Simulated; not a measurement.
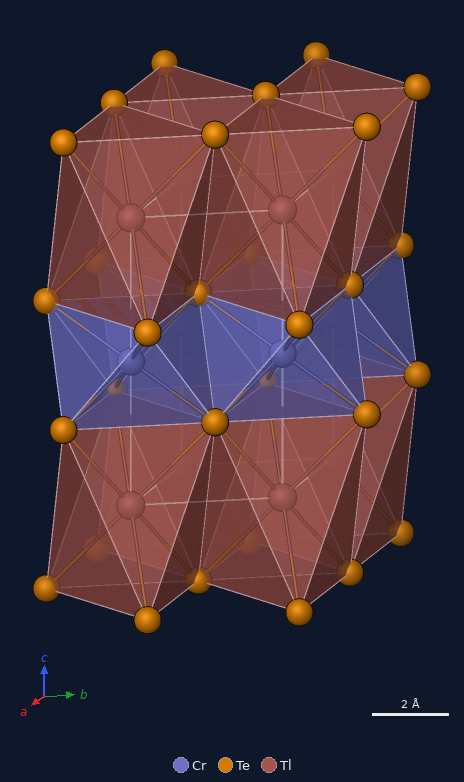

Figure 1. The structure (polyhedral view of the cell of the calculation, seen slightly off an axis; polyhedra are completed across the faces of the cell).

## Single-point calculation of TlCrTe2

TlCrTe2 (4 atoms in the cell), computed with DFT PBE, scalar-relativistic, plane waves, PAW, spin-polarised.

The structure derives from a Materials Project entry. Figures and captions count atoms from 1; the log counts them from 0 in places.

The input
```yaml
crystal:
  lattice:
    - [4.1098333778, 0.0, 0.0]
    - [-2.0549166889, 3.5592201105, 0.0]
    - [0.0, 0.0, 7.9488841254]
  atoms:
    - { symbol: Cr, position: [0.0, 0.0, 0.5], spin: 3.0 }
    - { symbol: Te, position: [0.6666666667, 0.3333333333, 0.68330262] }
    - { symbol: Te, position: [0.3333333333, 0.6666666667, 0.31669738] }
    - { symbol: Tl, position: [0.0, 0.0, 0.0] }
basis:
  ecutwfc: 420
  ecutrho_ratio: 4
kpoints:
  mp_grid: { grid: [10, 10, 4] }
hamiltonian:
  xc: pbe
scf:
  occupations: { method: gaussian, width: 0.05 }
output:
  forces: true
  stress: true
  eigenvalues: true
  populations: true
magnetization:
  spin_polarized: true
```

Run on 4 threads of Arm Neoverse V2, 24 GiB of memory available, shared host.

Command:
```bash
dft run input.yaml --threads 4 --pin off --max-ram 9216MiB --backend cpu --events-out ev --progress --plain --runs-dir out
```

The program's output
```
Engine: dft, aarch64-unknown-linux-gnu
Pseudopotentials: kind: paw
Pseudopotential: Cr, paw, valence charge 14, recommended cutoff 420 eV (normal), Cr.paw
Pseudopotential: Te, paw, valence charge 16, recommended cutoff 420 eV (normal), Te.paw
Pseudopotential: Tl, paw, valence charge 13, recommended cutoff 420 eV (normal), Tl.paw
Functional definition: PBE
  parameter kappa = 0.804
  parameter beta = 0.06672455060314922
  exchange = pbe_x(kappa = kappa, mu = beta*pi^2/3)
  correlation = pbe_c(beta = beta)
Crystal: 4 atoms, lattice volume = 116.275 Å³
Basis set: ecut = 420 eV, 2259 PW (Γ), exchange–correlation on 60×60×108 points (8 copies of the dense FFT grid, shifted against one another)
Bands: 38, of which v1, the nominal top of the filled ones, is band 30 counted from 1 (29 counted from 0)
Symmetry: 12 space group operations
Space group: P-3m1 (ITA 164), of the structure as read, at distance tolerance 4.9e-5 Å
Magnetic group: BNS 164.85 (UNI 1315), of the structure as read, at distance tolerance 4.9e-5 Å
k-points: 50 of 400
Non-local potential: Cr, projectors of the file, l = 0: 3, l = 1: 2, l = 2: 3, l = 3: 1
Non-local potential: Te, projectors of the file, l = 0: 2, l = 1: 2, l = 2: 2, l = 3: 2
Non-local potential: Tl, projectors of the file, l = 0: 2, l = 1: 2, l = 2: 2, l = 3: 1
PAW form: soft (Blöchl's): semilocal exchange-correlation on the pseudo side does not see the compensation charge
PAW one-centre angular grid: Cr, 590 points (default); XC on 64 Gauss nodes
PAW one-centre angular grid: Te, 590 points (default); XC on 64 Gauss nodes
PAW one-centre angular grid: Tl, 590 points (default); XC on 64 Gauss nodes
Initial density: superposition of atomic densities (chi_scale 0.1, normalization cell)
Starting moments: Σ|m| = 3 μB on 1 of 4 sites
Initial wavefunctions: pseudopotential atomic-orbital guess
Functional: x = pbe(κ = 0.804, μ = 0.2195149727645171), c = pbe(β = 0.06672455060314922)
SCF iter   1: F=—  HF=-28783.332814 eV  |F-HF|=—  |Δ(HF+E_count)|=         —  Δρ=3.27e-2 (↑2.60e-2 ↓3.27e-2)  dr2=4.32e0  dr2_m=1.37e-1  M=3.017 μB ∫|m|=3.385 μB  β_m=0.30  ethr=3.10e-3  ⟨swp⟩=7.2  Hψ=15766  notcnv=0  defer=2
Mixer restart at iter 1: flushing history
preconditioner: auto → Resta (q_TF=auto, 2.437 Å⁻¹)  ε∞=5.0  [insulator: Δε(μ)=0.128 eV  Ē_g=9.614 eV  σ=0.050 eV  W_gap=0.60  n_scr=36 (ndim 8)  ℏωp=19.2 eV  f_vac=0.006  D(μ)=0.51/eV (n_scr^D=2)  ε∞_Penn≈5.0]
spin=Collinear: Resta preconditioning applied to the charge; magnetization (m = ρ↑ − ρ↓) channel mixes plain (no charge-response kernel on spin).
SCF iter   2: F=—  HF=-28782.973268 eV  |F-HF|=—  |Δ(HF+E_count)|=   3.60e-1  Δρ=2.08e-2 (↑1.41e-2 ↓2.08e-2)  dr2=8.40e-1  dr2_m=2.31e-1  M=3.029 μB ∫|m|=3.623 μB  β_m=0.39  ethr=3.10e-3  ⟨swp⟩=3.0  Hψ=8444  notcnv=0  defer=210
preconditioner: auto → Kerker (q_TF=auto, 2.437 Å⁻¹)  [metal: Δε(μ)=0.021 eV  Ē_g=9.585 eV  σ=0.050 eV  W_gap=0.22  n_scr=36 (ndim 8)  ℏωp=19.2 eV  f_vac=0.008  D(μ)=1.20/eV (n_scr^D=2)]
spin=Collinear: Kerker preconditioning applied to the charge; magnetization (m = ρ↑ − ρ↓) channel mixes plain (no charge-response kernel on spin).
SCF iter   3: F=—  HF=-28782.874539 eV  |F-HF|=—  |Δ(HF+E_count)|=   9.87e-2  Δρ=1.15e-2 (↑1.15e-2 ↓1.09e-2)  dr2=3.13e-1  dr2_m=1.05e-1  M=3.033 μB ∫|m|=3.741 μB  β_m=0.64  ethr=1.42e-3  ⟨swp⟩=2.0  Hψ=4958  notcnv=0  defer=211
SCF iter   4: F=—  HF=-28782.824686 eV  |F-HF|=—  |Δ(HF+E_count)|=   4.99e-2  Δρ=1.71e-3 (↑1.71e-3 ↓1.39e-3)  dr2=7.02e-2  dr2_m=1.47e-4  M=3.032 μB ∫|m|=3.820 μB  β_m=0.82  ethr=5.31e-4  ⟨swp⟩=2.5  Hψ=5015  notcnv=0  defer=211
SCF iter   5: F=—  HF=-28782.814205 eV  |F-HF|=—  |Δ(HF+E_count)|=         —  Δρ=1.69e-3 (↑1.69e-3 ↓5.64e-4)  dr2=7.96e-3  dr2_m=5.08e-4  M=3.028 μB ∫|m|=3.806 μB  β_m=0.82  ethr=1.19e-4  ⟨swp⟩=2.2  Hψ=5216  notcnv=0  defer=215
Mixer restart at iter 5: flushing history
SCF iter   6: F=—  HF=-28782.815679 eV  |F-HF|=—  |Δ(HF+E_count)|=   1.47e-3  Δρ=7.39e-4 (↑7.39e-4 ↓3.15e-4)  dr2=3.14e-3  dr2_m=1.27e-4  M=3.030 μB ∫|m|=3.815 μB  β_m=0.76  ethr=1.35e-5  ⟨swp⟩=2.1  Hψ=7398  notcnv=0  defer=210
SCF iter   7: F=—  HF=-28782.815289 eV  |F-HF|=—  |Δ(HF+E_count)|=   3.90e-4  Δρ=5.32e-4 (↑5.32e-4 ↓2.67e-4)  dr2=1.75e-3  dr2_m=2.92e-5  M=3.028 μB ∫|m|=3.807 μB  β_m=0.83  ethr=5.32e-6  ⟨swp⟩=2.0  Hψ=7099  notcnv=0  defer=210
SCF iter   8: F=—  HF=-28782.815228 eV  |F-HF|=—  |Δ(HF+E_count)|=   6.02e-5  Δρ=4.17e-4 (↑4.17e-4 ↓1.47e-4)  dr2=7.51e-4  dr2_m=2.36e-5  M=3.028 μB ∫|m|=3.812 μB  β_m=0.91  ethr=2.97e-6  ⟨swp⟩=2.0  Hψ=6867  notcnv=0  defer=210
SCF iter   9: F=—  HF=-28782.815251 eV  |F-HF|=—  |Δ(HF+E_count)|=   2.24e-5  Δρ=2.04e-4 (↑2.04e-4 ↓8.43e-5)  dr2=2.27e-4  dr2_m=4.42e-6  M=3.028 μB ∫|m|=3.811 μB  β_m=0.96  ethr=1.27e-6  ⟨swp⟩=1.4  Hψ=3870  notcnv=0  defer=210
SCF iter  10: F=—  HF=-28782.815231 eV  |F-HF|=—  |Δ(HF+E_count)|=   2.02e-5  Δρ=1.55e-5 (↑1.55e-5 ↓1.52e-5)  dr2=2.28e-6  dr2_m=2.80e-9  M=3.028 μB ∫|m|=3.809 μB  β_m=0.86  ethr=3.84e-7  ⟨swp⟩=1.8  Hψ=4105  notcnv=0  defer=210
SCF iter  11: F=—  HF=-28782.815230 eV  |F-HF|=—  |Δ(HF+E_count)|=   6.43e-7  Δρ=7.18e-6 (↑7.18e-6 ↓5.65e-6)  dr2=2.66e-7  dr2_m=2.96e-9  M=3.028 μB ∫|m|=3.809 μB  β_m=0.93  ethr=3.86e-9  ⟨swp⟩=2.0  Hψ=6308  notcnv=0  defer=210
SCF iter  12: F=—  HF=-28782.815230 eV  |F-HF|=—  |Δ(HF+E_count)|=   2.60e-7  Δρ=4.32e-6 (↑4.32e-6 ↓2.25e-6)  dr2=7.29e-8  dr2_m=1.88e-9  M=3.028 μB ∫|m|=3.809 μB  β_m=0.97  ethr=4.50e-10  ⟨swp⟩=2.0  Hψ=4903  notcnv=0  defer=210
SCF iter  13: F=-28782.815230 eV  HF=-28782.815230 eV  |F-HF|=1.00e-8  |Δ(HF+E_count)|=   2.09e-8  Δρ=1.93e-6 (↑1.93e-6 ↓1.20e-6)  dr2=1.68e-8  dr2_m=1.72e-10  M=3.028 μB ∫|m|=3.809 μB  ethr=1.24e-10  ⟨swp⟩=9.1  Hψ=15672  notcnv=0
SCF 1 converged in 13 iterations: F = -28782.815230 eV  dr2 = 1.68e-8
  greatest PAW one-centre occupation: 1.000 electrons in one spin orbital (limit 2), on the Cr atom at site 0 (counted from 0), in its partial waves of l = 0
```

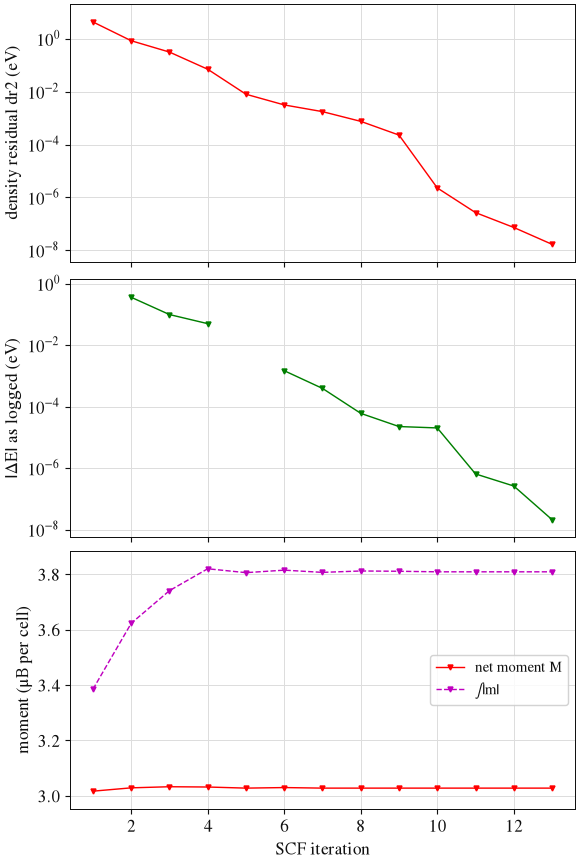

Figure 2. Convergence of the self-consistent field: density residual dr2, size of the energy change and magnetic moment against the SCF iteration. The residual falls at every step. The net moment stays at 3.0 μB per cell.

```
SCF converged after 13 iterations
Magnetization: 3.0276 μB (31.0138 up, 27.9862 down)
Absolute magnetization: 3.8112 μB (∫|ρ↑−ρ↓|, with the PAW one-centre terms)
Spin contamination: 0.1866 ħ² per cell (⟨S²⟩ above its minimum at these occupations)
Per-site moments (μB) at R_I (Å): [(3.0997411385811726, 1.1485915591012033), (-0.11629591132422538, 1.1485915591012033), (-0.11629591132422507, 1.1485915591012033), (-0.012415493755413586, 1.4270055660070289)]
Free energy (F): -28782.815230 eV
Harris-Foulkes:  -28782.815230 eV  (|F-HF|=1.00e-8)
Internal energy: -28782.813877 eV  (E = F + TS)
E sigma→0 (E₀):  -28782.814554 eV
Entropy (-TS):   -0.001353 eV (-0.338 meV/atom)
Fermi energy:    9.481545 eV
--- Per-component energies (eV) ---
  E_band       = -781.839322
  E_kinetic    = 1034.160963
  E_local      = -5861.506637  (includes V_loc(G=0)·N_el)
  E_nonlocal   = -219.154228
  E_hartree    = 3033.315821
  E_xc         = -617.606942
  E_vxc        = -526.404665  (∫ρ·V_xc dr)
  E_paw        = -20686.500880  (= ΣΔE_a)
  E_vpaw       = -1275.561509  (= ΣTr[D̂ρ^β])
  E_aug_tail   = 0.000034  (compensation charges beyond the density's cutoff)
  E_ewald      = -5465.522008
  E_smearing   = -0.001353  (= −TS)
  E_closure    = 0.000000  (closes the sum)
  Σ components = -28782.815230   (vs F -28782.815230, Δ=0.00e0)
--- Forces (eV/Å), atoms counted from 1 ---
  atom   1  Cr     0.00000000     0.00000000     0.00000000
  atom   2  Te     0.00000000    -0.00000000    -0.15992863
  atom   3  Te     0.00000000     0.00000000     0.15992863
  atom   4  Tl    -0.00000000    -0.00000000    -0.00000000
  max |Σ_I F_I| component: 1.16e-18 eV/Å
--- Stress (GPa, compression-positive) ---
       -0.053849       0.000000      -0.000000
       -0.000000      -0.053849       0.000000
       -0.000000       0.000000      -0.101468
  P = ⅓ Tr σ = -0.0697 GPa (-0.697 kbar)
--- Band table (eV; the first three rows and the last of 100) ---
  k-point 0 ↑: bands = ["-63.4897", "-34.8604", "-34.8476", "-34.8476", "-27.1886", "-27.1886", "-27.1864", "-27.1861", "-27.1840", "-27.1840", "-27.1662", "-27.1662", "-27.1644", "-27.1644", "-2.8158", "-2.0895", "-2.0895", "-2.0251", "-1.9925", "-1.9925", "-1.4435", "2.1838", "6.4986", "6.4986", "6.6701", "7.8196", "7.8196", "7.8896", "8.5634", "9.1866", "9.1866", "11.0728", "11.0728", "12.8133", "14.3535", "14.3535", "14.6257", "14.8197"]
  k-point 1 ↑: bands = ["-63.4897", "-34.8604", "-34.8476", "-34.8476", "-27.1886", "-27.1886", "-27.1864", "-27.1861", "-27.1840", "-27.1840", "-27.1662", "-27.1662", "-27.1644", "-27.1644", "-2.7551", "-2.0895", "-2.0895", "-2.0572", "-1.9924", "-1.9924", "-1.5481", "2.5274", "5.6597", "6.4917", "6.4917", "7.8160", "7.8160", "8.2113", "9.2309", "9.2309", "9.3371", "11.0345", "11.0345", "12.7147", "13.5062", "14.3363", "14.3363", "15.2432"]
  k-point 2 ↑: bands = ["-63.4897", "-34.8604", "-34.8476", "-34.8476", "-27.1885", "-27.1885", "-27.1864", "-27.1861", "-27.1840", "-27.1840", "-27.1662", "-27.1662", "-27.1644", "-27.1644", "-2.6779", "-2.1116", "-2.0895", "-2.0895", "-1.9924", "-1.9924", "-1.6405", "2.9999", "4.8530", "6.4848", "6.4848", "7.8125", "7.8125", "8.2435", "9.2768", "9.2768", "10.2649", "10.9941", "10.9941", "12.2270", "13.1483", "14.3196", "14.3196", "15.1172"]
  k-point 49 ↓: bands = ["-60.3302", "-31.7502", "-31.7324", "-31.7319", "-27.2145", "-27.2125", "-27.2124", "-27.2089", "-27.2089", "-27.2077", "-27.1916", "-27.1906", "-27.1905", "-27.1891", "-2.2085", "-2.1365", "-2.0506", "-2.0248", "-1.9896", "-1.2318", "-1.1744", "3.6496", "5.0177", "5.4936", "5.6402", "7.4831", "7.5385", "7.9411", "10.3564", "10.4096", "10.8401", "11.2158", "11.5982", "11.8916", "12.0341", "12.5672", "16.2249", "17.0925"]
--- Löwdin populations: 4 sites ---
  site symbol       q [e]    m [muB]
     0     Cr     13.5068     3.4049
     1     Te     16.1446    -0.2067
     2     Te     16.1446    -0.2067
     3     Tl     13.0173    -0.0058
  spilling = 0.003163 (of n_electrons = 59.000000)
```

File populations.tsv
```
# site	symbol	l	j	q_up	q_dn
# orbitals = lowdin
# n_electrons = 59.000000
# spilling = 0.003163
0	Cr	0_3S	-	0.997407	0.997748
0	Cr	0_4S	-	0.327778	0.254788
0	Cr	1_3P	-	2.998324	2.998509
0	Cr	2_3D	-	4.132355	0.799874
1	Te	0_5S	-	0.888761	0.885261
1	Te	1_5P	-	2.080993	2.291665
1	Te	2_4D	-	4.999231	4.998732
2	Te	0_5S	-	0.888761	0.885261
2	Te	1_5P	-	2.080993	2.291665
2	Te	2_4D	-	4.999231	4.998732
3	Tl	0_6S	-	0.931942	0.948681
3	Tl	1_6P	-	0.578101	0.566510
3	Tl	2_5D	-	4.995727	4.996335
```

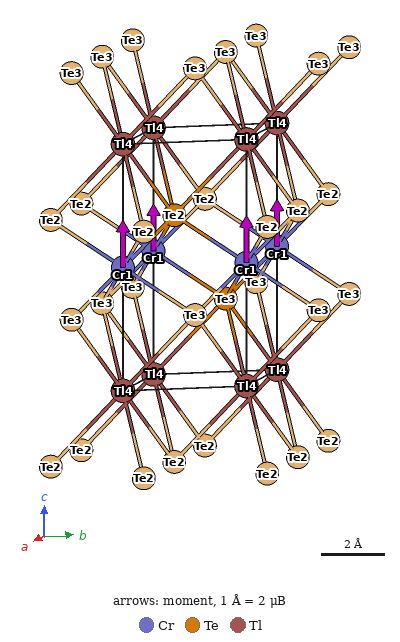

Figure 3. Magnetic moments of the sites as pink arrows (ball-and-stick view of the cell of the calculation, seen slightly off an axis; neighbours outside the cell are drawn fainter; atoms are numbered from 1 in the order of the input); small moments hardly show. The run is collinear, so the axis drawn is arbitrary. Site moments: Cr1 (3.10 μB); Te2, Te3 (−0.12 μB). They are counted near the atoms and needn't add up to the moment of the cell.

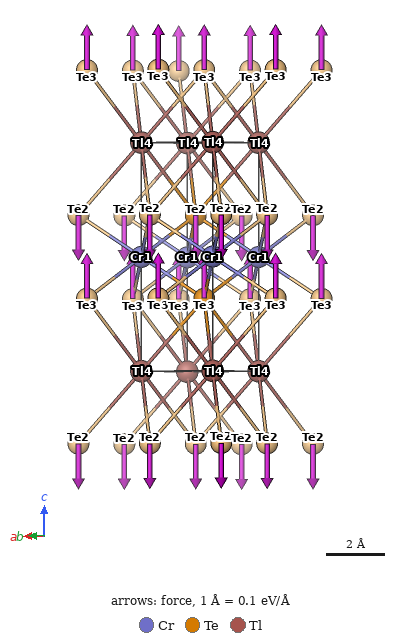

Figure 4. Forces on the atoms as pink arrows (ball-and-stick view of the cell of the calculation, seen at an oblique angle; neighbours outside the cell are drawn fainter; atoms are numbered from 1 in the order of the input). The largest act on Te2, Te3 (0.16 eV/Å). The geometry is not a stationary point of this energy.

Summary

- outcome: converged
- space group (tolerance 0.01 Å): P-3m1 (164)
- electrons treated: 59
- free energy: −28782.8152 eV
- Fermi energy: 9.482 eV
- gap on the k-point mesh: none (metallic)
- net moment of the cell: 3.03 μB
- integrated absolute moment: 3.81 μB
- pressure: −0.07 GPa
- largest force (length of the vector): 0.160 eV/Å
- wall time: 8.3 s (CPU time 32 s)
- peak memory: 0.63 GiB

Spin–orbit coupling is left out, which matters for Tl.
